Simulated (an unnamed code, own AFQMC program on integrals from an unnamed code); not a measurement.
# TaNH2 (septet): quantum Monte Carlo beside coupled cluster, def2-SVP, part 2 of 3

unnamed code, Gaussian basis, and an in-house AFQMC program on its integrals; all values are calculated; def2-SVP, frozen cores. The steps go on from the part before.

## (11) Phaseless AFQMC, single-determinant trial on ROHF

It reads the integrals that the CCSD(T) run on this determinant wrote.

Launch:

```
$ afqmc ham --method phaseless --trial hf --walkers 4000 --populations 20 --least-time 40 --time-step 0.005 --steps-per-block 20 --equilibration-blocks 160 --max-blocks 4000 --target-error 0.0010500000000000002 --factor-cut 1e-05 --start spin_pure --seed 8220 --taylor-order 6
```

What it wrote:

```text
orbitals 51  electrons 9 3  factors 426 of 565
reference energy -111.75013361 Eh
CCSD correlation -0.22651383 Eh in 15 cycles, weight of the determinant in the CISD state 0.9024
energy of the start -111.750134 Eh
 block  time / (1/Eh)  mean weight  energy / Eh
     1     0.100  1.0014  -111.808284
     2     0.200  1.0014  -111.849173
     3     0.300  1.0020  -111.879653
     4     0.400  1.0016  -111.902409
     5     0.500  1.0013  -111.918539
     6     0.600  1.0014  -111.930990
     7     0.700  1.0008  -111.939428
     8     0.800  1.0008  -111.944552
     9     0.900  1.0007  -111.950605
    10     1.000  1.0003  -111.954851
    13     1.300  1.0002  -111.966004
    19     1.900  1.0003  -111.970346
    25     2.500  1.0002  -111.978716
    31     3.100  1.0003  -111.979370
    37     3.700  1.0002  -111.978045
    43     4.300  0.9997  -111.981047
    49     4.900  1.0000  -111.983176
    55     5.500  0.9998  -111.978422
    61     6.100  1.0000  -111.979431
    67     6.700  1.0000  -111.980346
    73     7.300  1.0003  -111.985683
    79     7.900  1.0000  -111.980394
    85     8.500  1.0001  -111.980189
    91     9.100  1.0002  -111.975655
    97     9.700  1.0005  -111.981420
   103    10.300  0.9998  -111.978687
   109    10.900  1.0002  -111.975884
   115    11.500  0.9997  -111.972553
   121    12.100  0.9999  -111.974131
   127    12.700  0.9998  -111.975213
   133    13.300  0.9997  -111.977809
   139    13.900  0.9998  -111.980340
   145    14.500  0.9999  -111.980296
   151    15.100  0.9998  -111.974084
   157    15.700  1.0001  -111.979508
   163    16.300  1.0000  -111.975922
   169    16.900  1.0000  -111.975707
   175    17.500  0.9997  -111.979422
   181    18.100  0.9997  -111.976581
   187    18.700  1.0002  -111.977888
   193    19.300  0.9999  -111.974141
   199    19.900  1.0004  -111.976113
   205    20.500  1.0003  -111.976972
   211    21.100  0.9998  -111.979463
   217    21.700  1.0001  -111.983474
   223    22.300  1.0000  -111.982079
   229    22.900  0.9999  -111.973242
   235    23.500  1.0003  -111.976449
error from the spread of 20 populations
energy -111.977026 +/- 0.000605 Eh
```

Energy -3047.0501 ± 0.0165 eV. Caveats: constraint bias not in the error.

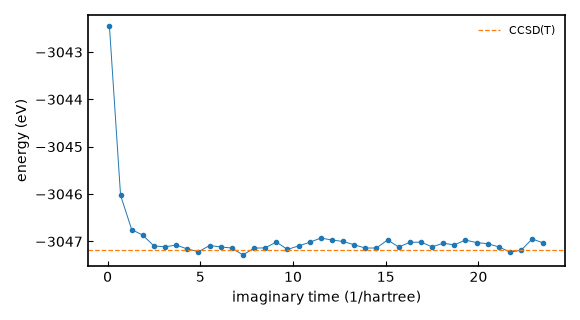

Block energies along the walk.

## (12) Free-projection AFQMC, CISD trial on ROHF

It reads the integrals that the CCSD(T) run on this determinant wrote.

Launch:

```
$ afqmc ham --method free --trial cisd --walkers 4000 --time-step 0.03 --max-blocks 4000 --target-error 0.00042 --factor-cut 1e-05 --seed 7763 --times 0,0.21,0.42,0.81,1.2,1.8,2.4,3 --taylor-order 8
```

What it wrote:

```text
orbitals 51  electrons 9 3  factors 426 of 565
reference energy -111.75013361 Eh
CCSD correlation -0.22651383 Eh in 15 cycles, weight of the determinant in the CISD state 0.9024
repeat  energy at the last time / Eh  error
    10  -111.982228  0.000146
    20  -111.982297  0.000100
time / (1/Eh)  energy / Eh  error  mean overlap
  0.00  -111.976674  0.000034  1.1082
  0.21  -111.979620  0.000037  1.1073
  0.42  -111.980768  0.000042  1.1078
  0.81  -111.981613  0.000048  1.1075
  1.20  -111.981917  0.000056  1.1084
  1.80  -111.982230  0.000078  1.1060
  2.40  -111.982343  0.000049  1.1049
  3.00  -111.982284  0.000087  1.1080
energy -111.982284 +/- 0.000087 Eh
```

Energy -3047.1932 ± 0.0024 eV. Caveats: remainder of the start not in the error.

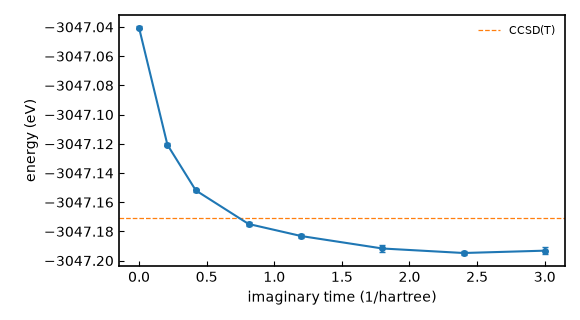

Energy against projection time, with error bars.

## (13) CCSD(T) on UHF

in.yaml reads:

```yaml
crystal:
  periodic: [false, false, false]
  atoms:
    - {symbol: Ta, position_ang: [0.000000, 0.000000, 0.165033]}
    - {symbol: N, position_ang: [0.000000, 0.000000, -1.790471]}
    - {symbol: H, position_ang: [0.000000, 0.829804, -2.373021]}
    - {symbol: H, position_ang: [0.000000, -0.829804, -2.373021]}
basis:
  gaussian: {orbitals: def2-SVP}
magnetization: {spin_polarized: true, initial_magnetization: 6}
correlation: {method: ccsd_t, electrons: outside_noble_gas, hamiltonian_folder: ham}
```

Launch:

```
$ dft run in.yaml --threads 1 --pin off --events-out ev --progress --plain --max-ram 15360MiB --backend cuda --devices 0, --max-vram 18GiB
```

What it wrote, cut to the lines that bear on the results:

```text
Functional definition: HF
  name "HF"
  cite "Fock, Z. Phys. 61, 126 (1930) doi:10.1007/BF01340294"
  parent pbe
[...]
565 factors; integrals over basis functions are off by at most 9.9e-4 eV
[...]
mean field -3041.08936857 eV, -111.7579729706 hartree, gradient 2.2e-6 eV, S^2 12.009993; 43 other end points of the search recorded, 0 dependent functions left out
[...]
5 core orbitals not correlated: weight in the atoms' cores, before any rotation towards them, 0.981 or more for the frozen orbitals, at most 0.012 for the correlated occupied ones
reference -3041.08936857 eV, -111.7579729706 hartree; 9, 3 occupied and 42, 48 virtual orbitals, 565 factors
second order -5.36795138 eV of doubles, -0.00000000 eV of singles
cycle   1  -6.05641780 eV  change   -3.7e-6 eV  update   4.8e-6
perturbative correction -0.12926962 eV, -0.0047505711 hartree
Total energy: -3047.27505599 eV, -111.9852927905 hartree
```

It took 29 s on 1 × NVIDIA H100 80GB HBM3 with 1 thread of AMD EPYC 7R13 (Zen 3), shared host; peak host memory 1.6 GiB.

From the report: ⟨S²⟩ of the determinant 12.010 (pure septet: 12.00); correlation -6.1857 eV; T1 0.015; largest double amplitude 0.05.

This run also writes the integrals to the folder ham.

## (14) CCSDT(Q) on UHF

in.yaml: that of step 13 with these lines changed.

```diff
@@ -10,2 +10,2 @@
 magnetization: {spin_polarized: true, initial_magnetization: 6}
-correlation: {method: ccsd_t, electrons: outside_noble_gas, hamiltonian_folder: ham}
+correlation: {method: ccsdt_q, electrons: outside_noble_gas}
```

Launched as before.

What it wrote, cut to the lines that bear on the results:

```text
Functional definition: HF
  name "HF"
  cite "Fock, Z. Phys. 61, 126 (1930) doi:10.1007/BF01340294"
  parent pbe
[...]
1067 factors; integrals over basis functions are off by at most 2.6e-7 eV
[...]
mean field -3041.08945624 eV, -111.7579761923 hartree, gradient 2.2e-6 eV, S^2 12.009993; 43 other end points of the search recorded, 0 dependent functions left out
[...]
reference -3041.08945624 eV, -111.7579761923 hartree; 9, 3 occupied and 42, 48 virtual orbitals, 1067 factors
second order -5.36795326 eV of doubles, -0.00000000 eV of singles
cycle   1  -5.85296994 eV  change   -4.9e-1 eV  update   6.3e-2
[...]
cycle  22  -6.20505511 eV  change    4.6e-7 eV  update   1.0e-6
perturbative correction -0.00797393 eV, -0.0002930364 hartree
Total energy: -3047.30248528 eV, -111.9863007982 hartree
```

It took 62 s on 1 × NVIDIA H100 80GB HBM3 with 1 thread of AMD EPYC 7R13 (Zen 3), shared host; peak host memory 1.6 GiB.

From the report: ⟨S²⟩ of the determinant 12.010 (pure septet: 12.00); correlation -6.2130 eV; T1 0.016; largest double amplitude 0.06.

## (15) CCSD(T) on UHF

in.yaml: that of step 14 with these lines changed.

```diff
@@ -8,4 +8,4 @@
 basis:
-  gaussian: {orbitals: def2-SVP}
+  gaussian: {orbitals: def2-TZVPP}
 magnetization: {spin_polarized: true, initial_magnetization: 6}
-correlation: {method: ccsdt_q, electrons: outside_noble_gas}
+correlation: {method: ccsd_t, electrons: outside_noble_gas}
```

The command is unchanged.

What it wrote, cut to the lines that bear on the results:

```text
Functional definition: HF
  name "HF"
  cite "Fock, Z. Phys. 61, 126 (1930) doi:10.1007/BF01340294"
  parent pbe
[...]
706 factors; integrals over basis functions are off by at most 1.1e-3 eV
[...]
mean field -3043.29376894 eV, -111.8389831901 hartree, gradient 5.3e-6 eV, S^2 12.011649; 39 other end points of the search recorded, 0 dependent functions left out
[...]
5 core orbitals not correlated: weight in the atoms' cores, before any rotation towards them, 0.981 or more for the frozen orbitals, at most 0.014 for the correlated occupied ones
reference -3043.29376894 eV, -111.8389831901 hartree; 9, 3 occupied and 101, 107 virtual orbitals, 706 factors
second order -6.85374648 eV of doubles, -0.00000000 eV of singles
cycle   1  -7.53263136 eV  change    4.6e-9 eV  update   3.3e-6
perturbative correction -0.25055777 eV, -0.0092078281 hartree
Total energy: -3051.07695807 eV, -112.1250101150 hartree
```

Wall time 56 s (1 × NVIDIA H100 80GB HBM3 with 1 thread of AMD EPYC 7R13 (Zen 3), shared host); peak host memory 1.6 GiB.

From the report: ⟨S²⟩ of the determinant 12.012 (pure septet: 12.00); correlation -7.7832 eV; T1 0.025; largest double amplitude 0.07.

## (16) CCSD(T) on UHF

in.yaml: that of step 15 with these lines changed.

```diff
@@ -8,3 +8,3 @@
 basis:
-  gaussian: {orbitals: def2-TZVPP}
+  gaussian: {orbitals: "def2-QZVPP.json"}
 magnetization: {spin_polarized: true, initial_magnetization: 6}
```

The command is unchanged.

What it wrote, cut to the lines that bear on the results:

```text
Functional definition: HF
  name "HF"
  cite "Fock, Z. Phys. 61, 126 (1930) doi:10.1007/BF01340294"
  parent pbe
[...]
1203 factors; integrals over basis functions are off by at most 1.4e-3 eV
[...]
mean field -3043.42370448 eV, -111.8437582331 hartree, gradient 3.3e-6 eV, S^2 12.011617; 41 other end points of the search recorded, 0 dependent functions left out
[...]
5 core orbitals not correlated: weight in the atoms' cores, before any rotation towards them, 0.981 or more for the frozen orbitals, at most 0.013 for the correlated occupied ones
reference -3043.42370448 eV, -111.8437582331 hartree; 9, 3 occupied and 184, 190 virtual orbitals, 1203 factors
second order -7.33028510 eV of doubles, -0.00000000 eV of singles
cycle   1  -7.95002039 eV  change    1.7e-7 eV  update   5.3e-6
perturbative correction -0.28911693 eV, -0.0106248514 hartree
Total energy: -3051.66284180 eV, -112.1465409450 hartree
```

Run time: 94 s. Hardware: 1 × NVIDIA H100 80GB HBM3 with 1 thread of AMD EPYC 7R13 (Zen 3), shared host; peak host memory 1.6 GiB.

From the report: ⟨S²⟩ of the determinant 12.012 (pure septet: 12.00); correlation -8.2391 eV; T1 0.028; largest double amplitude 0.05.

## (17) PBE (unrestricted)

in.yaml: that of step 16 with these lines changed.

```diff
@@ -8,4 +8,5 @@
 basis:
-  gaussian: {orbitals: "def2-QZVPP.json"}
+  gaussian: {orbitals: def2-TZVP}
 magnetization: {spin_polarized: true, initial_magnetization: 6}
-correlation: {method: ccsd_t, electrons: outside_noble_gas}
+hamiltonian: {xc: {name: PBE}}
+output: {orbitals: {seedname: orbitals}}
```

Launch:

```
$ dft run in.yaml --threads 1 --pin off --events-out ev --progress --plain --max-ram 5120MiB --backend cpu
```

What it wrote, cut to the lines that bear on the results:

```text
Functional definition: PBE
  name "PBE"
  cite "Perdew, Burke & Ernzerhof, Phys. Rev. Lett. 77, 3865 (1996) doi:10.1103/PhysRevLett.77.3865"
  parent pbe
[...]
580 factors; their error is unknown
[...]
mean field -3065.79059463 eV, -112.6657262853 hartree, gradient 1.9e-5 eV, S^2 12.002811; 9 other end points of the search recorded, 0 dependent functions left out
reference -3065.79063958 eV, -112.6657279370 hartree; 14, 8 occupied and 69, 75 virtual orbitals, 580 factors
Total energy: -3065.79063958 eV, -112.6657279370 hartree
```

Wall time 12 s (1 thread of AMD EPYC 7R13 (Zen 3), shared host); peak memory 1.6 GiB.

From the report: ⟨S²⟩ of the determinant 12.003 (pure septet: 12.00).

## (18) r2SCAN (unrestricted)

in.yaml: that of step 17 with these lines changed.

```diff
@@ -10,3 +10,2 @@
 magnetization: {spin_polarized: true, initial_magnetization: 6}
-hamiltonian: {xc: {name: PBE}}
-output: {orbitals: {seedname: orbitals}}
+hamiltonian: {xc: {name: r2SCAN}}
```

Same command.

What it wrote, cut to the lines that bear on the results:

```text
Functional definition: r2SCAN
  name "r2SCAN"
  cite "Furness, Kaplan, Ning, Perdew & Sun, J. Phys. Chem. Lett. 11, 8208 (2020) doi:10.1021/acs.jpclett.0c02405"
  cite "Furness, Kaplan, Ning, Perdew & Sun, J. Phys. Chem. Lett. 11, 9248 (2020) doi:10.1021/acs.jpclett.0c03077"
  parent r2scan
[...]
580 factors; their error is unknown
[...]
mean field -3067.11699714 eV, -112.7144706785 hartree, gradient 1.8e-5 eV, S^2 12.005976; 15 other end points of the search recorded, 0 dependent functions left out
reference -3067.11701564 eV, -112.7144713582 hartree; 14, 8 occupied and 69, 75 virtual orbitals, 580 factors
Total energy: -3067.11701564 eV, -112.7144713582 hartree
```

Run time: 26 s. Hardware: 1 thread of AMD EPYC 7R13 (Zen 3), shared host; peak memory 1.6 GiB.

From the report: ⟨S²⟩ of the determinant 12.006 (pure septet: 12.00).

## (19) PBE0 (unrestricted)

in.yaml: that of step 18 with these lines changed.

```diff
@@ -10,2 +10,3 @@
 magnetization: {spin_polarized: true, initial_magnetization: 6}
-hamiltonian: {xc: {name: r2SCAN}}
+hamiltonian: {xc: {name: PBE0}}
+output: {orbitals: {seedname: orbitals}}
```

Same command.

What it wrote, cut to the lines that bear on the results:

```text
Functional definition: PBE0
  name "PBE0"
  cite "Adamo & Barone, J. Chem. Phys. 110, 6158 (1999) doi:10.1063/1.478522"
  cite "Perdew, Burke & Ernzerhof, Phys. Rev. Lett. 77, 3865 (1996) doi:10.1103/PhysRevLett.77.3865"
  parent pbe
[...]
651 factors; their error is unknown
[...]
mean field -3064.95319230 eV, -112.6349523171 hartree, gradient 5.9e-6 eV, S^2 12.003979; 5 other end points of the search recorded, 0 dependent functions left out
reference -3064.95322674 eV, -112.6349535827 hartree; 14, 8 occupied and 69, 75 virtual orbitals, 651 factors
Total energy: -3064.95322674 eV, -112.6349535827 hartree
```

It took 3.5 s on 1 thread of AMD EPYC 7R13 (Zen 3), shared host; peak memory 1.6 GiB.

From the report: ⟨S²⟩ of the determinant 12.004 (pure septet: 12.00).

## (20) B3LYP (unrestricted)

in.yaml: that of step 19 with these lines changed.

```diff
@@ -10,3 +10,2 @@
 magnetization: {spin_polarized: true, initial_magnetization: 6}
-hamiltonian: {xc: {name: PBE0}}
-output: {orbitals: {seedname: orbitals}}
+hamiltonian: {xc: {name: B3LYP}}
```

The command is unchanged.

What it wrote, cut to the lines that bear on the results:

```text
Functional definition: B3LYP
  name "B3LYP"
  cite "Stephens, Devlin, Chabalowski & Frisch, J. Phys. Chem. 98, 11623 (1994) doi:10.1021/j100096a001"
  cite "Becke, Phys. Rev. A 38, 3098 (1988) doi:10.1103/PhysRevA.38.3098"
  cite "Lee, Yang & Parr, Phys. Rev. B 37, 785 (1988) doi:10.1103/PhysRevB.37.785"
  cite "Vosko, Wilk & Nusair, Can. J. Phys. 58, 1200 (1980) doi:10.1139/p80-159"
[...]
617 factors; their error is unknown
[...]
mean field -3067.20470918 eV, -112.7176940363 hartree, gradient 1.6e-5 eV, S^2 12.002677; 5 other end points of the search recorded, 0 dependent functions left out
reference -3067.20492059 eV, -112.7177018054 hartree; 14, 8 occupied and 69, 75 virtual orbitals, 617 factors
Total energy: -3067.20492059 eV, -112.7177018054 hartree
```

It took 3.1 s on 1 thread of AMD EPYC 7R13 (Zen 3), shared host; peak memory 1.6 GiB.

From the report: ⟨S²⟩ of the determinant 12.003 (pure septet: 12.00).

## (21) wB97M-V (unrestricted)

in.yaml: that of step 20 with these lines changed.

```diff
@@ -10,2 +10,3 @@
 magnetization: {spin_polarized: true, initial_magnetization: 6}
-hamiltonian: {xc: {name: B3LYP}}
+hamiltonian: {xc: {name: wB97M-V}}
+output: {orbitals: {seedname: orbitals}}
```

The command is unchanged.

What it wrote, cut to the lines that bear on the results:

```text
Functional definition: wB97M-V
  name "wB97M-V"
  cite "Mardirossian & Head-Gordon, J. Chem. Phys. 144, 214110 (2016) doi:10.1063/1.4952647"
  cite "Becke, J. Chem. Phys. 107, 8554 (1997) doi:10.1063/1.475007"
  cite "Vydrov & Van Voorhis, J. Chem. Phys. 133, 244103 (2010) doi:10.1063/1.3521275"
  # Of w^i u^j: cxij and so on, Table III.
[...]
  gx(w, u) = 1 - cx + cx01*u + cx10*w
[...]
      + integral(e_c_pw_mod_opposite_spin*gos(b97_w_opposite, b97_u_opposite)) + vv10(b, c)
589 factors; their error is unknown
152 factors; integrals over basis functions are off by at most 2.2e-5 eV
[...]
mean field -3063.46301532 eV, -112.5801893230 hartree, gradient 1.2e-5 eV, S^2 12.003897; 5 other end points of the search recorded, 0 dependent functions left out
reference -3063.46305698 eV, -112.5801908542 hartree; 14, 8 occupied and 69, 75 virtual orbitals, 589 factors
Total energy: -3063.46305698 eV, -112.5801908542 hartree
```

Wall time 27 s (1 thread of AMD EPYC 7R13 (Zen 3), shared host); peak memory 1.6 GiB.

From the report: ⟨S²⟩ of the determinant 12.004 (pure septet: 12.00).

(Part 2 of 3 ends here.)
